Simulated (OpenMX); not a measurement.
Consider Ta2InSe4 (slab).

```
CELL_PARAMETERS angstrom
3.44098 0.00000 0.00000
-1.72049 2.97998 0.00000
0.00000 0.00000 27.65849
ATOMIC_POSITIONS crystal
Se 0.33333 0.66667 0.27116
Ta 0.66667 0.33333 0.33101
Se 0.33333 0.66667 0.39086
In 0.33333 0.66667 0.50000
Se 0.33333 0.66667 0.60914
Ta 0.66667 0.33333 0.66899
Se 0.33333 0.66667 0.72884
```

Not relaxed (largest force 0.3 eV/Å).

Method: OpenMX, Kohn-Sham DFT of a periodic cell, PBE, OpenMX 2013 PBE set.

### What can the converged valence pseudo-density tell about the bonding?

Ta–Se (2.59 Å): the density is about 0.45 e/Å³ at the midpoint.
In–Se (3.02 Å): the density is about 0.11 e/Å³ at the midpoint.

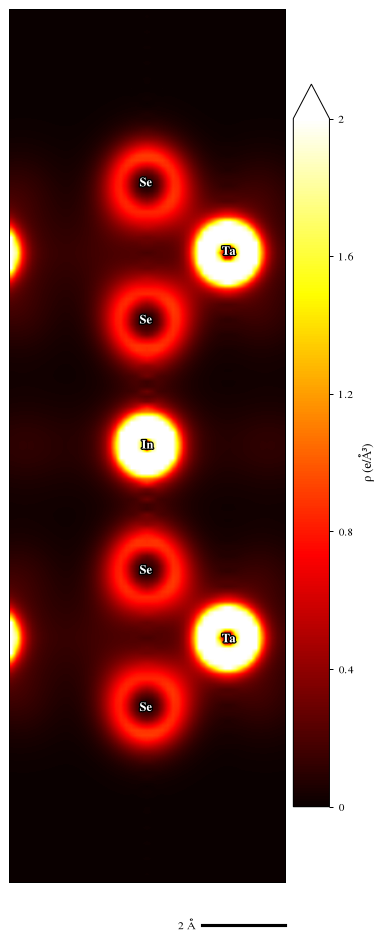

Computed valence pseudo-density on the (110) plane of the calculation cell, a cut from vacuum to vacuum. 

In a pseudopotential calculation such maps are meaningful between the atoms, not at the nuclei.

Run time: the PBE single point behind this (7 atoms in its input) took 5.5 min on one thread of Arm Neoverse V2. Command: `openmx Ta2InSe4.dat -nt 1 > Ta2InSe4.std`. The host was shared, so the time is rough.
